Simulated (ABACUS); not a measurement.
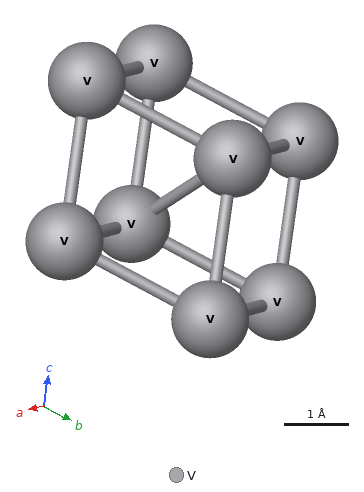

Figure 1. The starting structure (ball-and-stick view of the cell of the calculation, seen slightly off an axis). Near neighbours in the crystal (not all of them lie inside the picture): V has 8 V at 2.62 Å.

**Geometry relaxation of V (part 1 of 2)**

System: V (Im-3m, 1 atom in the cell).
Method: Kohn-Sham DFT of a periodic cell, rPW86PBE, unnamed-code NC PBE, spin-polarised (ABACUS 3.10.1).

The structure derives from an entry of the Crystallography Open Database.

Log
```
ABACUS v3.10.1

               Atomic-orbital Based Ab-initio Computation at UStc

 ------------------------------------------------------------------------------------

 READING GENERAL INFORMATION
                           global_out_dir = OUT.V/
                           global_in_card = INPUT
                               pseudo_dir = ./
                              orbital_dir =
                                    DSIZE = 4
                                    GSIZE = 1

 READING UNITCELL INFORMATION
                                    ntype = 1
                  lattice constant (Bohr) = 1.88973
              lattice constant (Angstrom) = 1

 READING ATOM TYPE 1
                               atom label = V
                      L=0, number of zeta = 1
                      L=1, number of zeta = 1
                      L=2, number of zeta = 1
             number of atom for this type = 1
               magnetization of element 1 = 2

                        TOTAL ATOM NUMBER = 1
DIRECT COORDINATES
    atom                   x                   y                   z     mag                  vx                  vy                  vz
taud_V1            0.0000000000        0.0000000000        0.0000000000  2.0000        0.0000000000        0.0000000000        0.0000000000

                          Volume (Bohr^3) = 93.2105
                             Volume (A^3) = 13.8124

 Lattice vectors: (Cartesian coordinate: in unit of a_0)
             -1.51148            +1.51148            +1.51148
             +1.51148            -1.51148            +1.51148
             +1.51148            +1.51148            -1.51148
 Reciprocal vectors: (Cartesian coordinate: in unit of 2 pi/a_0)
                   +0           +0.330801           +0.330801
            +0.330801                  +0           +0.330801
            +0.330801           +0.330801                  +0
 The esolver type has been set to : ksdft_pw

                PAO radial cut off (Bohr) = 10

 Read in pseudopotential file is V.upf
                     pseudopotential type = NC
          exchange-correlation functional = PBE
                 nonlocal core correction = 1
                        valence electrons = 13
                                     lmax = 2
                           number of zeta = 4
                     number of projectors = 6
                           L of projector = 0
                           L of projector = 0
                           L of projector = 1
                           L of projector = 1
                           L of projector = 2
                           L of projector = 2
 XC functional updated to : GGA_X_RPW86+GGA_C_PBE
          exchange-correlation functional = GGA_X_RPW86+GGA_C_PBE
     initial pseudo atomic orbital number = 10
 The readin total magnetization is 2

 SETUP THE ELECTRONS NUMBER
             electron number of element V = 13
       total electron number of element V = 13
            AUTOSET number of electrons:  = 13
                           occupied bands = 7
                                   NBANDS = 12
                                   NLOCAL = 9

%%%%%%%%%%%%%%%%%%%%%%%%%%%%%%%%%%%%%%%%%%%%%%%%%%%%%%%%%%%%%%%%%%%%%%%%%%%%%%%%%%%%%%%%%%%%%%%%%%%%%%%%%%
 Warning: the number of valence electrons in pseudopotential > 5 for V: [Ar] 3d3 4s2
 Pseudopotentials with additional electrons can yield (more) accurate outcomes, but may be less efficient.
 If you're confident that your chosen pseudopotential is appropriate, you can safely ignore this warning.
%%%%%%%%%%%%%%%%%%%%%%%%%%%%%%%%%%%%%%%%%%%%%%%%%%%%%%%%%%%%%%%%%%%%%%%%%%%%%%%%%%%%%%%%%%%%%%%%%%%%%%%%%%

 SETUP THE PLANE WAVE BASIS
 energy cutoff for charge/potential (unit:Ry) = 336
            fft grid for charge/potential = [ 30, 30, 30 ]
                        fft grid division = [ 1, 1, 1 ]
        big fft grid for charge/potential = [ 30, 30, 30 ]
                                     nbxx = 27000
                                     nrxx = 27000

 SETUP PLANE WAVES FOR CHARGE/POTENTIAL
                    number of plane waves = 9693
                         number of sticks = 619

 PARALLEL PW FOR CHARGE/POTENTIAL
     PROC   COLUMNS(POT)             PW
        1            619           9693
 --------------- sum -------------------
        1            619           9693
                            number of |g| = 129
                                  max |g| = 30.2025
                                  min |g| = 0

----------- Double Check Mixing Parameters Begin ------------
mixing_type: broyden
mixing_beta: 0.4
mixing_gg0: 1
mixing_gg0_min: 0.1
mixing_beta_mag: 1.6
mixing_gg0_mag: 0
mixing_ndim: 8
----------- Double Check Mixing Parameters End ------------

 LATTICE VECTORS: (CARTESIAN COORDINATE: IN UNIT OF A0)
             -1.51148            +1.51148            +1.51148
             +1.51148            -1.51148            +1.51148
             +1.51148            +1.51148            -1.51148
                       right hand lattice = 1
                                   NORM_A = 2.61796
                                   NORM_B = 2.61796
                                   NORM_C = 2.61796
                           ALPHA (DEGREE) = 109.471
                           BETA  (DEGREE) = 109.471
                           GAMMA (DEGREE) = 109.471

 The lattice vectors have been changed (STRU_SIMPLE.cif)

(for optimal symmetric configuration:)
                             BRAVAIS TYPE = 2
                     BRAVAIS LATTICE NAME = 02. Cubic I (body-centered)
                                    ibrav = 2
                                    IBRAV = 2
                                  BRAVAIS = BODY CENTERED CUBIC
                       LATTICE CONSTANT A = 3.02296
Original cell was already a primitive cell.
                        ROTATION MATRICES = 48
              PURE POINT GROUP OPERATIONS = 48
                   SPACE GROUP OPERATIONS = 48
                              POINT GROUP = O_h
               POINT GROUP IN SPACE GROUP = O_h

 SETUP K-POINTS
                                    nspin = 2
                   Input type of k points = Monkhorst-Pack(Gamma)
                                   nkstot = 1000
                       right hand lattice = 1
(for reciprocal lattice: )
                             BRAVAIS TYPE = 3
                     BRAVAIS LATTICE NAME = 03. Cubic F (face-centered)
                                    ibrav = 3
                       right hand lattice = 1
(for k-lattice: )
                             BRAVAIS TYPE = 3
                     BRAVAIS LATTICE NAME = 03. Cubic F (face-centered)
                                    ibrav = 3
                       right hand lattice = 1
                        ROTATION MATRICES = 48
                               nkstot_ibz = 47
K-POINTS REDUCTION ACCORDING TO SYMMETRY
     IBZ    DIRECT_X    DIRECT_Y    DIRECT_Z  WEIGHT  ibz2bz
       1  0.00000000  0.00000000  0.00000000  0.0010       0
       2 -0.10000000  0.10000000  0.00000000  0.0120       1
       3 -0.20000000  0.20000000  0.00000000  0.0120       2
       4 -0.30000000  0.30000000  0.00000000  0.0120       3
       5 -0.40000000  0.40000000  0.00000000  0.0120       4
       6  0.50000000  0.50000000  0.00000000  0.0060       5
       7  0.10000000  0.10000000 -0.20000000  0.0240      11
       8 -0.10000000 -0.20000000  0.30000000  0.0480      12
       9 -0.40000000  0.30000000  0.10000000  0.0480      13
      10  0.50000000  0.40000000  0.10000000  0.0480      14
      11 -0.20000000 -0.20000000  0.40000000  0.0240      22
      12  0.50000000  0.30000000  0.20000000  0.0480      23
      13  0.40000000  0.40000000  0.20000000  0.0240      24
      14  0.40000000  0.30000000  0.30000000  0.0240      33
      15 -0.10000000 -0.10000000  0.30000000  0.0080     111
      16 -0.10000000 -0.20000000  0.40000000  0.0240     112
      17  0.50000000  0.30000000  0.10000000  0.0240     113
      18  0.40000000  0.40000000  0.10000000  0.0120     114
      19 -0.10000000  0.10000000  0.10000000  0.0060     119
      20  0.50000000  0.20000000  0.20000000  0.0240     122
      21  0.40000000  0.30000000  0.20000000  0.0480     123
      22 -0.20000000  0.20000000  0.10000000  0.0240     128
      23  0.30000000  0.30000000  0.30000000  0.0080     133
      24 -0.30000000  0.30000000  0.10000000  0.0240     137
      25 -0.30000000  0.20000000  0.20000000  0.0240     138
      26 -0.40000000  0.40000000  0.10000000  0.0240     146
      27 -0.40000000  0.30000000  0.20000000  0.0480     147
      28  0.50000000  0.50000000  0.10000000  0.0120     155
      29  0.50000000  0.40000000  0.20000000  0.0480     156
      30  0.50000000  0.30000000  0.30000000  0.0240     157
[... 17 further k points ...]

                               nkstot now = 47
[... K-POINTS DIRECT COORDINATES: 47 rows ...]

           k-point number in this process = 12
       minimum distributed K point number = 11
[... stars of the k points ...]
                             nks(nspin=2) = 24
                          nkstot(nspin=2) = 94

[... K-POINTS CARTESIAN COORDINATES: 24 rows ...]

[... K-POINTS DIRECT COORDINATES: 24 rows ...]

 SETUP PLANE WAVES FOR WAVE FUNCTIONS
     energy cutoff for wavefunc (unit:Ry) = 84
              fft grid for wave functions = [ 30, 30, 30 ]
                    number of plane waves = 1865
                         number of sticks = 205

 PARALLEL PW FOR WAVE FUNCTIONS
     PROC   COLUMNS(POT)             PW
        1            205           1865
 --------------- sum -------------------
        1            205           1865

 SETUP NONLOCAL PSEUDOPOTENTIALS IN PLANE WAVE BASIS
 V non-local projectors:
 projector 1 L=0
 projector 2 L=0
 projector 3 L=1
 projector 4 L=1
 projector 5 L=2
 projector 6 L=2
      TOTAL NUMBER OF NONLOCAL PROJECTORS = 18

 Init Non-Local PseudoPotential table :
 Init Non-Local-Pseudopotential done.

                                     npwx = 1218

 Make real space PAO into reciprocal space.
       max mesh points in Pseudopotential = 1001
     dq(describe PAO in reciprocal space) = 0.01
                                    max q = 1104

 number of pseudo atomic orbitals for V is 4
WARNING: norm of atomic wavefunction # 3 of atomic type V is 0.999996, renormalized
WARNING: norm of atomic wavefunction # 4 of atomic type V is 0.999746, renormalized

 -------------------------------------------
 SELF-CONSISTENT
 -------------------------------------------
                                 init_chg = atomic

 PW ALGORITHM --------------- ION=   1  ELEC=   1--------------------------------
 Notice: Threshold on eigenvalues was too large.
 hsover_error=0.13 > DRHO=0.0789268
 Origin diag ethr = 0.01
 New diag ethr = 0.00060713
          total magnetism (Bohr mag/cell) = 0.868289
       absolute magnetism (Bohr mag/cell) = 0.868299
                        nelec for spin up = 6.93414
                      nelec for spin down = 6.06586

 Density error is 0.0794754171275
                          Error Threshold = 0.000607129525825
----------------------------------------------------------
     Energy           Rydberg                 eV
----------------------------------------------------------
 E_KohnSham     -153.7708560891      -2092.1598291492
 E_Harris       -155.5845831273      -2116.8368514855
 E_Fermi        1.2639505470         17.1969294292
----------------------------------------------------------

 PW ALGORITHM --------------- ION=   1  ELEC=   2--------------------------------
          total magnetism (Bohr mag/cell) = 0.198383055684
       absolute magnetism (Bohr mag/cell) = 0.226569866877
                        nelec for spin up = 6.59919152784
                      nelec for spin down = 6.40080847216

 Density error is 0.0038527059738
                          Error Threshold = 0.000611349362519
----------------------------------------------------------
     Energy           Rydberg                 eV
----------------------------------------------------------
 E_KohnSham     -153.7934297354      -2092.4669593636
 E_Harris       -154.0817335512      -2096.3895340135
 E_Fermi        1.2036202909         16.3760941848
----------------------------------------------------------

 PW ALGORITHM --------------- ION=   1  ELEC=   3--------------------------------
          total magnetism (Bohr mag/cell) = 0.13341863941
       absolute magnetism (Bohr mag/cell) = 0.133503347586
                        nelec for spin up = 6.5667093197
                      nelec for spin down = 6.4332906803

 Density error is 0.000837167525176
                          Error Threshold = 2.96361997985e-05
----------------------------------------------------------
     Energy           Rydberg                 eV
----------------------------------------------------------
 E_KohnSham     -153.7947931686      -2092.4855098251
 E_Harris       -153.8510307002      -2093.2506606960
 E_Fermi        1.1980878065         16.3008208727
----------------------------------------------------------

 PW ALGORITHM --------------- ION=   1  ELEC=   4--------------------------------
          total magnetism (Bohr mag/cell) = 0.0728095182012
       absolute magnetism (Bohr mag/cell) = 0.0728165148398
                        nelec for spin up = 6.5364047591
                      nelec for spin down = 6.4635952409

 Density error is 0.000172645182236
                          Error Threshold = 6.43975019366e-06
----------------------------------------------------------
     Energy           Rydberg                 eV
----------------------------------------------------------
 E_KohnSham     -153.7948774929      -2092.4866571160
 E_Harris       -153.8210308171      -2092.8424913459
 E_Fermi        1.1967896100         16.2831580025
----------------------------------------------------------

 PW ALGORITHM --------------- ION=   1  ELEC=   5--------------------------------
          total magnetism (Bohr mag/cell) = 0.0102643572292
       absolute magnetism (Bohr mag/cell) = 0.0113240422818
                        nelec for spin up = 6.50513217861
                      nelec for spin down = 6.49486782139

 Density error is 2.04493682869e-05
                          Error Threshold = 1.32803986335e-06
----------------------------------------------------------
     Energy           Rydberg                 eV
----------------------------------------------------------
 E_KohnSham     -153.7949741939      -2092.4879728003
 E_Harris       -153.7982456127      -2092.5324827358
 E_Fermi        1.1957453528         16.2689501548
----------------------------------------------------------

 PW ALGORITHM --------------- ION=   1  ELEC=   6--------------------------------
          total magnetism (Bohr mag/cell) = -0.00832760424052
       absolute magnetism (Bohr mag/cell) = 0.00832760424052
                        nelec for spin up = 6.49583619788
                      nelec for spin down = 6.50416380212

 Density error is 5.63744174078e-07
                          Error Threshold = 1.57302832976e-07
----------------------------------------------------------
     Energy           Rydberg                 eV
----------------------------------------------------------
 E_KohnSham     -153.7949862182      -2092.4881363990
 E_Harris       -153.7919819960      -2092.4472618590
 E_Fermi        1.1953527204         16.2636081169
----------------------------------------------------------

 PW ALGORITHM --------------- ION=   1  ELEC=   7--------------------------------
          total magnetism (Bohr mag/cell) = -0.0050362457877
       absolute magnetism (Bohr mag/cell) = 0.0050366022435
                        nelec for spin up = 6.49748187711
                      nelec for spin down = 6.50251812289

 Density error is 1.85562142336e-07
                          Error Threshold = 4.33649364676e-09
----------------------------------------------------------
     Energy           Rydberg                 eV
----------------------------------------------------------
 E_KohnSham     -153.7949857992      -2092.4881306983
 E_Harris       -153.7948040218      -2092.4856574901
 E_Fermi        1.1954047725         16.2643163217
```
